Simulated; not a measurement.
**ZrGeSe (P4/nmm): cell relaxations under several functionals from a Python script**

Wanted for ZrGeSe (P4/nmm): cell relaxations under several functionals.

Program: an electronic-structure code through its Python package. The levels of theory stand in the script. These are calculated values, not measurements.

**What is known from experiment.**

Shubnikov–de Haas oscillations of single crystals grown by iodine vapour transport give two frequencies at 3 K with the field along c, Fα = 44.3 T and Fβ = 228.3 T [1]. With the field tilted by 80° from c towards a, a frequency of 21 T is reported for Fα [1], though its assignment to this branch is less certain at so high a tilt. Fβ behaves in a nearly two-dimensional way, growing approximately as 1/cos θ until it is lost near 60° [1]. The oscillation pattern itself changes near 45°, which the source takes as a sign of several Fermi-surface components [1]. For the field along c, the thermal damping of the Fourier amplitudes, analysed at an averaged inverse field, gives cyclotron masses of 0.25 m₀ for the α orbit and 0.27 m₀ for the β orbit [1]. These masses include electron–phonon enhancement, which tends to raise them above the bare band masses of a static calculation.

Room-temperature infrared reflectivity of vapour-transport-grown single crystals, with the light polarised in the ab plane, shows an optical-conductivity peak (L4) at 1.30 eV, assigned to transitions between the bands of the nonsymmorphic Dirac cones [2]. This energy is the position of a fitted Lorentz oscillator, not an absorption onset or a gap. For polarisation along c, two pressure-induced excitations were followed at room temperature in a diamond anvil cell with CsI as the medium. Between 1.5 and 6 GPa, F1 moves down from 0.82 to 0.61 eV, while F2 moves up slightly from 1.52 to 1.58 eV [2].

Sources

[1] "Electronic Transport Evidence for Topological Nodal-Line Semimetals of ZrGeSe single crystals" (2019, arXiv:1907.04762)
[2] "In-plane and out-of-plane optical response of the nodal-line semimetals ZrGeS and ZrGeSe" (2022, arXiv:2208.05177)

This is context; the session makes no direct comparison.

**1. The system**

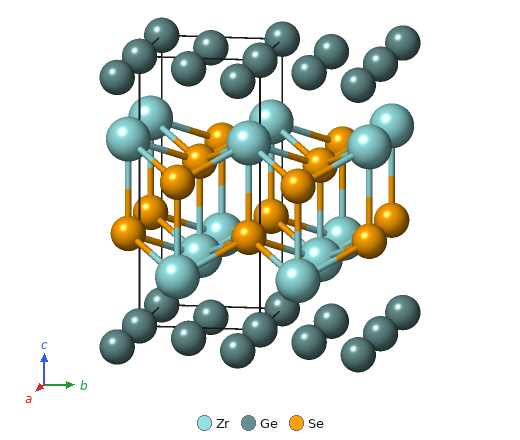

The structure that the script starts from, seen slightly off an axis (zirconium light teal, germanium teal, selenium orange). 2×2×1 cells are drawn. Atoms on cell faces are repeated.

The script holds or builds the structure itself.

**2. The code**

Input file zrgese.py:

```python
# -*- coding: utf-8 -*-
import warnings

import dft as az
import numpy as np
from pymatgen.core import Lattice, Structure
from pymatgen.io.ase import AseAtomsAdaptor

def edges_and_angles(cell):
    cell = np.asarray(cell)
    a, b, c = np.linalg.norm(cell, axis=1)
    cosines = cell[1] @ cell[2] / (b * c), cell[0] @ cell[2] / (a * c), cell[0] @ cell[1] / (a * b)
    return (a, b, c, *np.degrees(np.arccos(cosines)))

warnings.simplefilter("ignore", az.DeckWarning)

pmg_structure = Structure(
    Lattice([(3.69, 0.0, 0.0), (0.0, 3.69, 0.0), (0.0, 0.0, 8.24)]),
    ["Zr", "Zr", "Ge", "Ge", "Se", "Se"],
    [
        (0.0, 0.5, 0.268),
        (0.5, 0.0, 0.732),
        (0.0, 0.0, 0.0),
        (0.5, 0.5, 0.0),
        (0.0, 0.5, 0.618),
        (0.5, 0.0, 0.382),
    ],
)
xtal = az.Crystal.from_ase(AseAtomsAdaptor.get_atoms(pmg_structure))

calc = xtal.calculation()
calc = calc.eigensolver("davidson", mixed_precision=False)
calc = calc.occupations("gaussian", width=0.05)
calc = calc.scf(tolerance=1e-09, extra_bands=8).kpoints(9, 9, 4, center="gamma")
calc = calc.basis(24 * az.Ha, density_ratio=4)
calc = calc.relax(cell=True, force_tolerance=0.01, max_steps=100, max_displacement=0.3)

levels = [("blyp", "d3bj"), ("pbesol", "d3bj"), ("r2scan", "none")]
print("level            a       b       c    alpha   beta  gamma  V/atom  steps")
for name, dispersion in levels:
    seen = []
    run = calc.functional(name, dispersion=dispersion).session().plan()
    res = run.execute(on_event=lambda e: seen.append(e) if e["event"] == "relax_step" else None)
    cell = res.lattice.cell_ang
    label = name if dispersion == "none" else f"{name}+{dispersion}"
    print("{:13s} {:7.4f} {:7.4f} {:7.4f} {:6.2f} {:6.2f} {:6.2f}".format(label, *edges_and_angles(cell)), f"{abs(np.linalg.det(cell)) / len(res.lattice.sites):7.3f} {len(seen):5d}")
```

**3. The calls as engine input**

The package turns the script's settings into the engine's input (first run):

```yaml
crystal:
  lattice:
    - [3.69, 0.0, 0.0]
    - [0.0, 3.69, 0.0]
    - [0.0, 0.0, 8.24]
  atoms:
    - { symbol: Zr, position: [0.0, 0.5, 0.268] }
    - { symbol: Zr, position: [0.5, 0.0, 0.732] }
    - { symbol: Ge, position: [0.0, 0.0, 0.0] }
    - { symbol: Ge, position: [0.5, 0.5, 0.0] }
    - { symbol: Se, position: [0.0, 0.5, 0.618] }
    - { symbol: Se, position: [0.5, 0.0, 0.382] }
basis:
  ecutwfc: 653.073269903712
  ecutrho_ratio: 4
kpoints:
  mp_grid:
    grid: [9, 9, 4]
    shift: [0.0, 0.0, 0.0]
hamiltonian:
  xc: blyp
  dispersion: d3bj
scf:
  n_extra_bands: 8
  convergence:
    dr2_threshold: 1.0e-09
  occupations:
    method: gaussian
    width: 0.05
  eigensolver:
    kind: davidson
    mixed_precision: false
relax:
  f_tol: 0.01
  max_steps: 100
  max_displacement: 0.3
  cell: {}
```

**4. The run**

The run is started by

```sh
python zrgese.py
```

The log of the run:

```text
level            a       b       c    alpha   beta  gamma  V/atom  steps
blyp+d3bj      3.7104  3.7104  8.2339  90.00  90.00  90.00  18.893     7
pbesol+d3bj    3.6437  3.6437  8.1414  90.00  90.00  90.00  18.015     8
r2scan         3.7244  3.7244  8.3391  90.00  90.00  90.00  19.278     7
```

Run time: 15 min. Hardware: 1 thread of Arm Neoverse V2, shared host; peak memory 1.1 GiB.

**5. What changed from run to run**

The engine's inputs for the other runs:

Run 2, against run 1:

```diff
@@ -21 +21 @@
-  xc: blyp
+  xc: pbesol
```

Run 3, against run 1:

```diff
@@ -21,2 +21,2 @@
-  xc: blyp
-  dispersion: d3bj
+  xc: r2scan
+  dispersion: none
```

**6. The engine's runs**

From the records of these 3 runs:

```csv
run,functional,dispersion,energy (eV/atom),final volume (Å³/atom),pressure (GPa),SCF cycles in all,CPU time (s)
1,blyp,d3bj,-4662.6467,18.89,-0.01,60,240
2,pbesol,d3bj,-4603.7359,18.02,0.00,65,260
3,r2scan,none,-4659.8684,19.28,0.01,62,380
```

Energies are free energies F = E - TS of the smeared occupations. Totals hang on method, basis and potentials, so only like runs compare.

**7. Path of the relaxation of run 1**

Step by step:

| step | energy from step 1 (eV/cell) | largest force component (eV/Å) | pressure (GPa) | volume (Å³) |
| --- | --- | --- | --- | --- |
| 1 | 0.0000 | 0.5429 | 0.97 | 112.20 |
| 2 | 0.1714 | 1.4715 | 1.17 | 113.85 |
| 3 | -0.0283 | 0.0503 | -0.07 | 113.45 |
| 4 | -0.0288 | 0.0620 | 0.07 | 113.31 |
| 5 | -0.0292 | 0.0108 | 0.04 | 113.32 |
| 6 | -0.0292 | 0.0024 | -0.01 | 113.36 |
| 7 | -0.0292 | 0.0024 | -0.01 | 113.36 |

Step 1 is the start. Step 7 repeats the geometry before it on a plane-wave basis chosen anew for that cell, so its energy need not be comparable with the rows above. Step 2 was tried and not accepted.

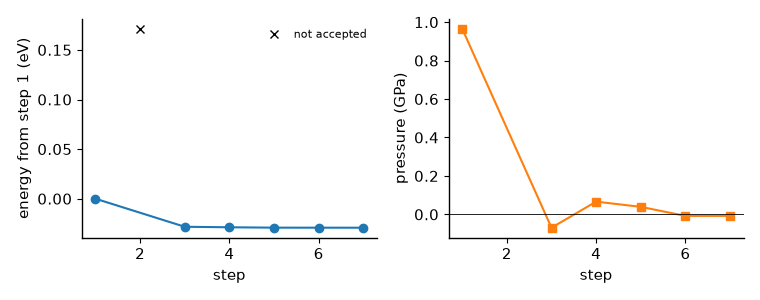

Energy and pressure along the relaxation.

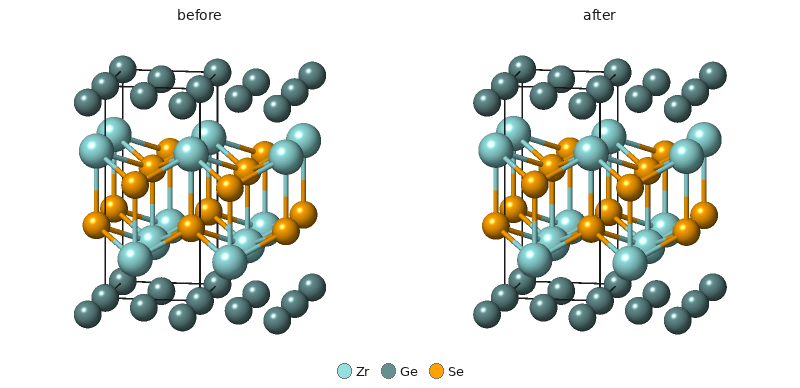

Before and after, at one scale. The change is too small to see at this scale.

|  | before | after | change |
| --- | --- | --- | --- |
| a (Å) | 3.690 | 3.710 | +0.6 % |
| b (Å) | 3.690 | 3.710 | +0.6 % |
| c (Å) | 8.240 | 8.234 | -0.1 % |
| volume (Å³/atom) | 18.70 | 18.89 | +1.0 % |
| shortest distance (Å) | 2.609 | 2.624 | +0.6 % |
| space group (0.01 Å) | P4/nmm | P4/nmm | same |

Forces and stress were held to the start's 16 operations: a distortion of lower symmetry was not tested.

**8. How the relaxation of run 3 went**

Step by step:

| step | energy from step 1 (eV/cell) | largest force component (eV/Å) | pressure (GPa) | volume (Å³) |
| --- | --- | --- | --- | --- |
| 1 | 0.0000 | 0.6112 | 3.33 | 112.20 |
| 2 | 0.1092 | 1.1170 | -1.77 | 119.59 |
| 3 | -0.0682 | 0.0716 | 0.29 | 115.30 |
| 4 | -0.0684 | 0.0939 | 0.12 | 115.59 |
| 5 | -0.0696 | 0.0034 | 0.04 | 115.65 |
| 6 | -0.0696 | 0.0024 | 0.01 | 115.67 |
| 7 | -0.0700 | 0.0023 | 0.01 | 115.67 |

Step 1 is the start. Step 7 repeats the geometry before it on a plane-wave basis chosen anew for that cell, so its energy need not be comparable with the rows above. Step 2 was tried and not accepted.

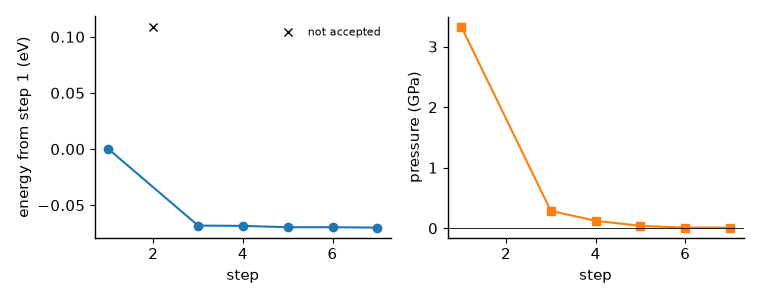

Energy and pressure along the relaxation.

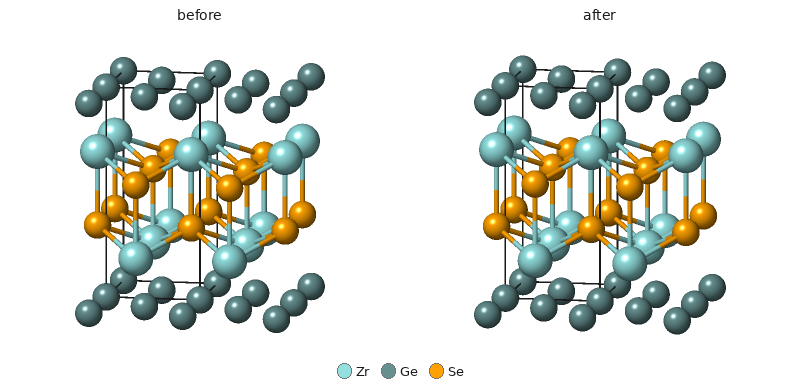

Before and after, at one scale.

|  | before | after | change |
| --- | --- | --- | --- |
| a (Å) | 3.690 | 3.724 | +0.9 % |
| b (Å) | 3.690 | 3.724 | +0.9 % |
| c (Å) | 8.240 | 8.339 | +1.2 % |
| volume (Å³/atom) | 18.70 | 19.28 | +3.1 % |
| shortest distance (Å) | 2.609 | 2.634 | +0.9 % |
| space group (0.01 Å) | P4/nmm | P4/nmm | same |

Forces and stress were held to the start's 16 operations: a distortion of lower symmetry was not tested.

**9. What came out**

| quantity | value |
| --- | --- |
| runs compared | 3 |
| relaxed volume | 18.02 (pbesol d3bj) to 19.28 Å³/atom (r2scan) |

What this shows: From smallest to largest: PBEsol+D3BJ (18.02 Å³ an atom, -3.7 % against the start), BLYP+D3BJ (18.89 Å³ an atom, +1.0 % against the start) and r2SCAN (19.28 Å³ an atom, +3.1 % against the start). The spread is 7.0 % in volume. In run 1, the volume grew by 1.0 % over 4 moves, and the space group stayed P4/nmm. In run 3, the volume grew by 3.1 % over 4 moves, and the space group stayed P4/nmm. Caveats:
- BLYP and dispersion corrections can be off by several per cent in the lattices of metals, and by several GPa in the pressure at a fixed cell.
- The program warned that this SCF threshold is loose for forces or stresses.
- The script silences the warnings on its input, which a real study should read.
